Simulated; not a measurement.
# Formation energy of V_N(1) in Be₃N₂

An N vacancy (V_N(1)) in Be₃N₂ (P6₃/mmc), in a supercell of 120 atoms. The total energies were computed with r²SCAN, at geometries from PBEsol. The number in brackets tells inequivalent sites apart, in the order of the run's input. Zero on the horizontal axis is the valence edge.

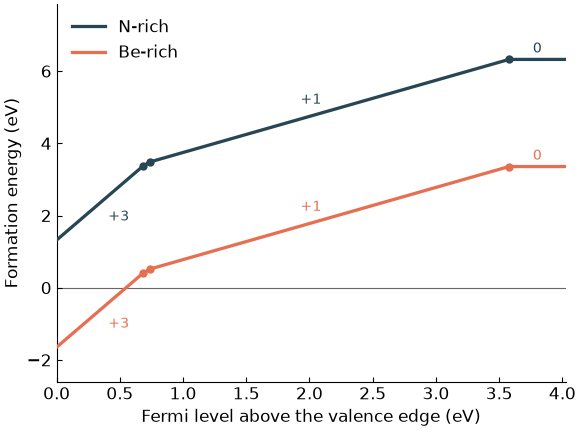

From the valence edge to the conduction edge the lowest charge state goes +3 → +2 → +1 → 0. The transition levels are ε(+3/+2) = 0.68 eV, ε(+2/+1) = 0.74 eV and ε(+1/0) = 3.58 eV, counted from the valence edge. The range of +2 is narrower than the shift that the finite-size corrections give these levels, so it is uncertain. Going from N-rich to Be-rich conditions lowers all formation energies by 2.97 eV and leaves the transition levels where they are. Under Be-rich conditions the energy falls below zero for some positions of the Fermi level, where the crystal would take up the defect by itself. Compounds other than the host aren't considered in these limits. Charge states from +3 to 0 were run. The corrections for finite cell size reach 0.64 eV. The gap is 4.03 eV in r²SCAN, as a rule still less than the measured one. The host's structure is taken as given; whether Be₃N₂ has it at room conditions isn't tested.

Measured cost of this study's runs, whether or not they are used above, all on 4 threads of Arm Neoverse V1, shared host:

| run | level | formula | atoms | charge | k-mesh | cutoff | wall time |
| --- | --- | --- | --- | --- | --- | --- | --- |
| SCF | r2SCAN, spin-polarised | Be72N47 | 119 | 0 | 1×1×1 | 500 eV | 2 min |
| SCF | r2SCAN | Be72N47 | 119 | +1 | 1×1×1 | 500 eV | 35 s |
| SCF | r2SCAN, spin-polarised | Be72N47 | 119 | +2 | 1×1×1 | 500 eV | 1.8 min |
| SCF | r2SCAN | Be72N47 | 119 | +3 | 1×1×1 | 500 eV | 33 s |
| SCF | r2SCAN | Be3N2 | 30 | 0 | 2×2×1 | 500 eV | 3.3 s |
| SCF and bands | r2SCAN | Be3N2 | 10 | 0 | 11×11×3 | 500 eV | 5.1 s |
| place-levels (post-processing) | r2SCAN | Be72N47 | 119 | 0 | – | – | 0.37 s |

Each time is that of one step. Some steps read the files of earlier runs, which need not all be listed here.
